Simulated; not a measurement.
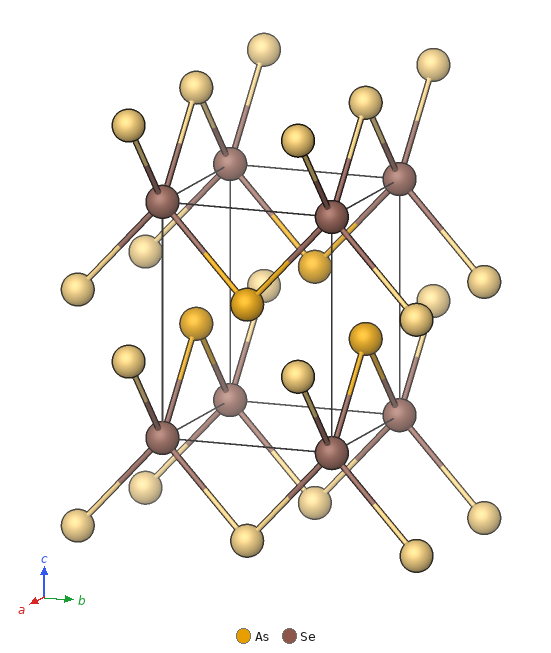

The image is a ball-and-stick drawing of a crystal, viewed slightly off an axis. The conventional unit cell is outlined; an atom on or near a face, edge or corner is repeated at each equivalent position. Periodic images bonded to atoms of the box are shown as well, in fainter colours. Cell: a = 3.74 Å, b = 3.74 Å, c = 4.96 Å, α = 90.00°, β = 90.00°, γ = 90.00°.

It goes back to a structure type filled with these elements by a generator (whether the compound takes this form wasn't checked). Earlier steps of the study may have refined or changed the cell and positions. A calculation with the program used it as input.

Question: What structure is drawn here?

Answer: It has the composition As₂Se. It is primitive tetragonal, space group P-4m2 (No. 115). The cell has 3 atoms, namely 2 As, 1 Se. As the bonds are drawn, the neighbour counts come to As 2 and Se 4.

Results below were computed with DFT PBE, scalar-relativistic, plane waves, PAW; the settings were a basis cut at 420 eV, k-grid 12×12×10, Gaussian smearing of 0.1 eV, no spin polarisation.

Question: Predict the gap.

Answer: A metal: bands cross the Fermi level.

Question: Predict the Bader charges.

Answer: As +0.15 e; Se -0.30 e.

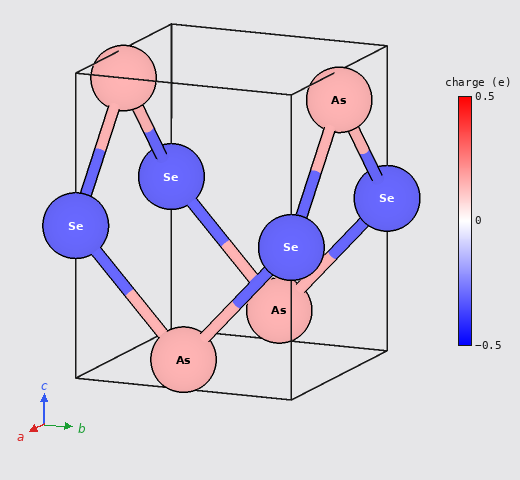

The atoms coloured by those charges. The run's cell of 3 atoms is drawn, so axes and origin can differ from the first picture.

Question: Is this an equilibrium geometry for the method given?

Answer: Yes. All forces vanish to within 0.01 eV/Å. The pressure is 0.0 GPa, close to zero.

The PBE single point behind this (3 atoms in its input) needed 47 s of wall time on one thread of Intel Xeon 6975P-C (Granite Rapids), with a peak memory of 0.64 GiB. Launch command: `dft run input.yaml --threads 1 --pin off --max-ram 2048MiB --backend cpu --events-out ev --progress --plain --runs-dir out`. The host was shared with other jobs. The program was a development build.
